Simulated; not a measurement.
# Sc₃In: density of states by element and shell

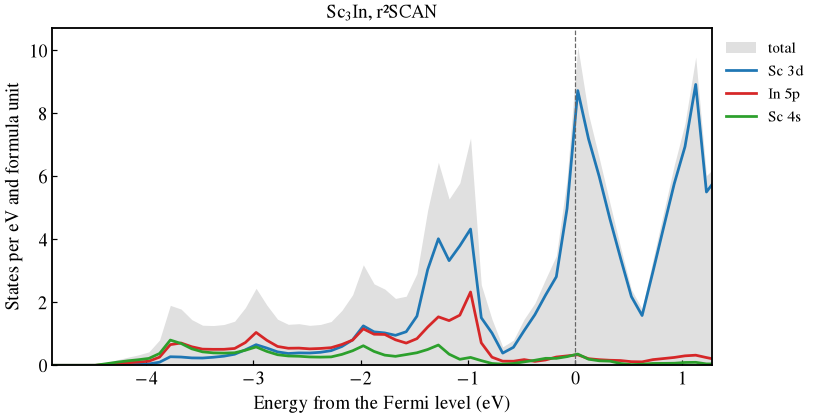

Sc₃In, hexagonal, space group P6₃/mmc (No. 194); a = 6.421 Å and c = 5.183 Å. Calculated with the r²SCAN functional (a plane-wave cutoff of 500 eV and 6 × 6 × 8 k-points); the density of states was taken on 12 × 12 × 10 k-points. Zero is the Fermi level.

At the Fermi level lie 9.3 states per eV and formula unit, mostly Sc 3d (87 %). The Fermi level lies at a peak of the curve, which within 1.3 eV falls to 0.59 below and 1.8 above. In the bands from −4.3 to −0.1 eV the Sc 3d states hold 1.6 electrons per atom, on average at −1.2 eV.

The run has no spin–orbit coupling, which matters for In.

Run time: 39 s on 4 threads of Intel Xeon Platinum 8488C (Sapphire Rapids), shared host (SCF, states at listed k-points, bands and DOS, r2SCAN, Sc3In, 8 atoms, k-mesh 6×6×8, cutoff 500 eV, dense mesh 12×12×10).
